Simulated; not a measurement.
# Si_O (0) in a 54-atom cell of CaO (Fm-3m), part 2 of 2

Aim: the structure, spin and electronic states of Si_O in CaO (Fm-3m) with charge 0. The model is a cell of 54 host atoms with 1 O taken out and 1 Si put in.

Plane-wave PAW DFT, r2SCAN; relaxation and single points of a defect supercell.

So far: The structure; Relaxation, r2SCAN.

### Step 3. Single point

Level of this step: plane-wave PAW DFT, r2SCAN; single point of a neutral defect supercell on the structure relaxed with r2SCAN; PAW set soft_1.

Defect states can disperse in a cell of this size, so the energy is taken again at a 2×2×2 shifted mesh, on the relaxed structure. This run also reports how far each state near the gap is spread.

The sampling is now a 2×2×2 shifted mesh.

The input, q0.point/input.yaml:

```yaml
crystal:
  checkpoint: "../q0.relax_smeared.run"
  host: checkpoint
basis:
  ecutwfc: 500
  xc_grid: 2
hamiltonian:
  xc: r2scan
  pseudopotentials: { kind: paw, paw: { folder: soft_1 } }
kpoints:
  mp_grid: { grid: [2, 2, 2], shift: [0.5, 0.5, 0.5] }
scf:
  occupations: { method: fermi_dirac, width: 0.01 }
  max_iter: 80
output:
  forces: true
  eigenvalues: true
  charged_corrections:
    epsilon: 3.85
    static_epsilon: 16.67
    defect_position: [0.5, 0.5, 0.5]
  eigenstates: { localisation: true }
  populations: true
  band_densities: [{ bands: [v1, v1] }, { bands: [c1, c1] }]
  write_density: true
  write_potential: true
  volumetric_format: npy
checkpoint:
  read: "../q0.relax_smeared.run"
  write: "../q0.point.run"
  compress: false
  write_wavefunctions: false
  write_every: 100000
```

The run is started by

```sh
dft run input.yaml --threads 4 --pin off --max-ram 15073MiB --backend cpu --events-out ev --progress --plain --runs-dir out
```

Numbers of over 12 decimals in the logs are rounded to 6 here.

The program printed:

```text
[...]
crystal.checkpoint: the structure is that of <dir>, a `relax` run, at its step 6: its result, under r2scan at a charge of 0 e; 54 atoms read, 0 with a starting moment; crystal.structure_sha256 for this input is
[...]
Crystal: 54 atoms, lattice volume = 744.345 Å³
Basis set: ecut = 500 eV, 18883 PW (Γ), exchange–correlation on 150×150×150 points (8 copies of the dense FFT grid, shifted against one another)
Bands: 269, of which v1, the nominal top of the filled ones, is band 215 counted from 1 (214 counted from 0)
Symmetry: 1 space group operations
[...]
k-points: 4 of 8 (time reversal used)
[...]
Stability of the state it starts from, as read at its close in the unpolarized treatment: not read negative (Ritz values of 1 − χ₀K, real part plus size of imaginary part, from 1.1 to 1.4, by its mixing steps under no symmetry)
[...]
SCF iter  12: F=-64701.491901 eV  HF=-64701.491901 eV  |F-HF|=1.36e-9  |Δ(HF+E_count)|=   4.97e-9  Δρ=7.38e-7  dr2=4.99e-9  dr2_τ=1.56e-10  ethr=2.33e-11  ⟨swp⟩=6.5  Hψ=4794  notcnv=0
SCF 1 converged in 12 iterations: F = -64701.491901 eV  dr2 = 4.99e-9
[...]
SCF converged after 12 iterations
Free energy (F): -64701.491901 eV
[...]
Internal energy: -64701.470168 eV  (E = F + TS)
E sigma→0 (E₀):  -64701.481034 eV
Entropy (-TS):   -0.021733 eV (-0.402 meV/atom)
Fermi energy:    9.681169 eV
[...]
--- Forces (eV/Å), atoms counted from 1 ---
  atom   1  Ca    -0.00058207     0.00105449     0.00085081
  atom   2  O      0.00143325     0.00051167     0.00042443
  [... 21 atoms left out ...]
  atom  24  O      0.00104962     0.00600936    -0.00503263
  [... 3 atoms left out ...]
  atom  28  Si    -0.00227789    -0.00543896    -0.00113628
  atom  29  Ca     0.01750837     0.01898009    -0.03433911
  [... 3 atoms left out ...]
  atom  33  Ca     0.02128936    -0.03083516     0.01598161
  [... 1 atom left out ...]
  atom  35  Ca     0.03719119    -0.01722457    -0.01532883
  [... 4 atoms left out ...]
  atom  40  O     -0.00616822     0.00333041    -0.00040590
  [... 3 atoms left out ...]
  atom  44  O     -0.00991311     0.00040121     0.00857048
  atom  45  Ca    -0.03224267     0.01769429     0.01736910
  [... 1 atom left out ...]
  atom  47  Ca    -0.01685393     0.03280989    -0.01598581
  [... 3 atoms left out ...]
  atom  51  Ca    -0.01000095    -0.01432032     0.03610376
  [... 3 atoms left out ...]
  max |Σ_I F_I| component: 2.39e-2 eV/Å
--- Band table (eV) ---
[...]
[... further k-points left out ...]
--- Löwdin populations: 54 sites ---
  site symbol       q [e]
     0     Ca      8.3261
     1      O      7.3660
  [... 21 atoms left out ...]
    23      O      7.3519
  [... 3 atoms left out ...]
    27     Si      5.5147
    28     Ca      8.3259
  [... 3 atoms left out ...]
    32     Ca      8.3261
  [... 1 atom left out ...]
    34     Ca      8.3260
  [... 4 atoms left out ...]
    39      O      7.3520
  [... 3 atoms left out ...]
    43      O      7.3519
    44     Ca      8.3260
  [... 1 atom left out ...]
    46     Ca      8.3260
  [... 3 atoms left out ...]
    50     Ca      8.3259
  [... 3 atoms left out ...]
  spilling = 0.018859 (of n_electrons = 430.000000)
--- Band densities, each state counted as filled ---
  window                                       electrons  max residual (eV)  cut levels
  bands: [v1, v1]                               2.000000             1.5e-7           1
  bands: [c1, c1]                               2.000000             1.5e-7           1
```

Elapsed: 1.8 min, on 4 threads of Arm Neoverse V2, shared host; peak memory 4.7 GiB; 7.2 min of CPU time.

Reading the cycles: dr2 is the Hartree energy of the density residual (eV), the measure of convergence; HF is the Harris–Foulkes estimate of the energy, which meets the free energy F at convergence.

Under r2SCAN at a 2×2×2 shifted mesh the largest force component on this structure is 0.04 eV/Å.

States next to the filling edge at the first k-point, on the run's own zero (eigenstates.tsv). The participation number counts the atoms that a state is spread over, of 54; bands count from 0.

| spin | band | energy (eV) | occupation | participation | largest share on | share |
| --- | --- | --- | --- | --- | --- | --- |
| both | 208 | 7.156 | 2.00 | 21.0 | O52 | 0.08 |
| both | 209 | 7.156 | 2.00 | 20.9 | O54 | 0.08 |
| both | 210 | 7.283 | 2.00 | 23.0 | O36 | 0.06 |
| both | 211 | 7.397 | 2.00 | 21.9 | O8 | 0.06 |
| both | 212 | 7.397 | 2.00 | 21.9 | O52 | 0.06 |
| both | 213 | 9.664 | 1.69 | 3.4 | Si28 | 0.52 |
| both | 214 | 9.720 | 0.04 | 3.4 | Si28 | 0.53 |
| both | 215 | 9.720 | 0.04 | 3.4 | Si28 | 0.53 |
| both | 216 | 12.138 | 0.00 | 46.0 | Ca29 | 0.03 |
| both | 217 | 12.138 | 0.00 | 46.0 | Ca47 | 0.03 |
| both | 218 | 12.242 | 0.00 | 44.1 | Si28 | 0.04 |

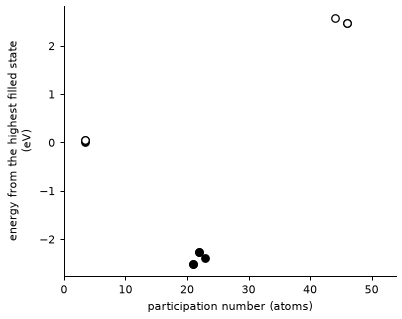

States next to the filling edge at the first k-point: energy against spread. Filled marks are occupied, open marks empty.

Löwdin populations of the atoms near the centre, and their excess over far atoms of the same element, which can also hold differences between inequivalent host sites (the log counts sites from 0):

| atom | distance from the centre (Å) | electrons | excess |
| --- | --- | --- | --- |
| Si28 | 0.00 | 5.515 | - |
| Ca45 | 2.61 | 8.326 | -0.007 |
| Ca47 | 2.61 | 8.326 | -0.007 |
| Ca29 | 2.62 | 8.326 | -0.007 |
| Ca51 | 2.62 | 8.326 | -0.007 |
| Ca35 | 2.62 | 8.326 | -0.007 |
| Ca33 | 2.62 | 8.326 | -0.007 |
| O40 | 3.43 | 7.352 | -0.015 |

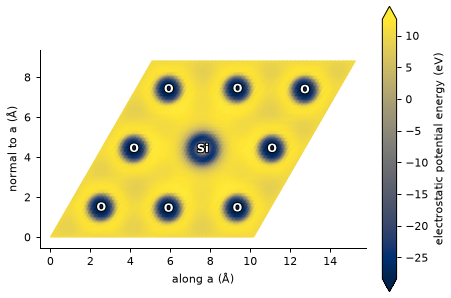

Electrostatic potential energy in the ac plane at fractional y = 0.500, through the centre, with atoms of O and Si within 0.45 Å of it. With pseudopotentials it is smooth inside the atoms' cores, unlike the true potential.

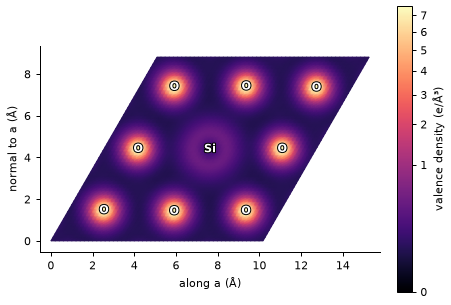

Valence density in the ac plane at fractional y = 0.500, through the centre, with atoms of O and Si within 0.45 Å of it. It is the smooth field of the valence electrons, not physical close to the nuclei. The colour scale is stretched toward low values.

From the caveats of place-levels on the r2SCAN run of this state at a 2×2×2 shifted mesh, each cut to its opening words:

- charge 0: its alignment with the host at atomic sites is doubtful: the cell is too small to show whether the defect's potential has decayed: take a larger one

### Step 4. Summary of results

| Quantity | Value |
| --- | --- |
| charge | 0 |
| total moment | none, the run has no spin polarisation |
| energy over the lowest state of this charge, uncorrected | 0.77 eV |
| energy gained in the first finished relaxation of this state as set up | 3.39 eV, from the randomly displaced start |
| largest displacement from the ideal sites | 0.22 Å |
| neighbours of Si28 | Ca 2.62, Ca 2.62, Ca 2.62, Ca 2.62, Ca 2.62, Ca 2.62 Å |
| move of Si28 off its site | 0.00 Å |
| states at the filling edge | filled in part |

**Reading.** At charge 0 the cell relaxes by 3.39 eV from its start (a figure that depends in part on that start) in its first finished relaxation; after the last one (r2SCAN) atoms stand up to 0.22 Å from the ideal sites. place-levels (r2SCAN) holds charge 0 at 2 μB (lowest) and 0 μB (0.77 eV over the lowest), and puts (0/−1) at 2.94 eV above the valence top, with a gap of 4.20 eV. Another run of this charge, with another spin or start, lies 0.77 eV lower under r2SCAN at a 2×2×2 shifted mesh, so this is not the ground state. The energy fell by 3.389 eV from the randomly displaced start; against the sites as typed, Ca47 ends farthest off, by 0.22 Å, once the mean shift is taken out. Under r2SCAN at a 2×2×2 shifted mesh, some levels at the filling edge are filled in part, under a smearing of 0.01 eV. Fixed occupations did not converge here, and a width of 0.01 eV did. Limits: r2SCAN makes the gap too small and tends to spread out bound carriers.

[Logs are printed without paths, hosts, clocks, repeated set-up lines and the standing remarks that a program may print on its own settings, such as how far it seeks lower states.]

[Hosts, paths, dates, database ids (printed as entryN), source tags and the programs' standing remarks are cut or masked in the printed files.]

[A defect's name tells the site on which it was built; relaxed atoms can leave that site.]

[For some hosts the program warned that the k-mesh of the response run may be too coarse for force constants and the static dielectric constant; such warnings are not shown here.]
